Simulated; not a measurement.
# Relaxation around a Zn vacancy in Al₂ZnS₄

A Zn vacancy in Al₂ZnS₄, a crystal with space group Fd3̄m: neutral, in a supercell of 55 atoms whose total spin moment was set to 2 μB. The atoms were relaxed with PBEsol.

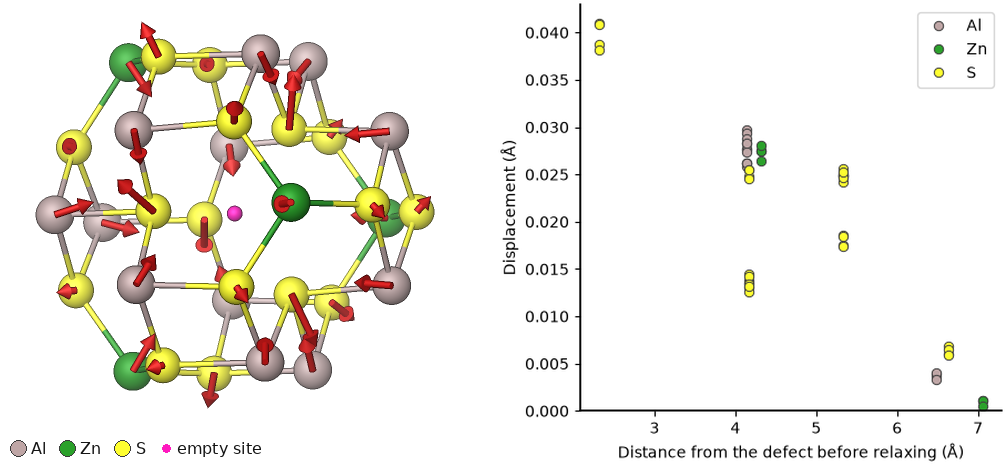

Left: the surroundings of the defect before relaxing, with arrows 37 times as long as the displacements. Right: how far each atom moves.

The nearest neighbours of the empty site are four S. Their distance from it grows from 2.32 to 2.35 Å on average. The largest displacement is 0.04 Å; beyond 5.0 Å, half the shortest distance between a defect and its periodic image, no atom moves by more than 0.03 Å.

Measured cost: 90 s on 4 threads of Arm Neoverse V2, shared host (relaxation of atoms, PBEsol, spin-polarised, Al16Zn7S32, 55 atoms, k-mesh 1×1×1, cutoff 420 eV).
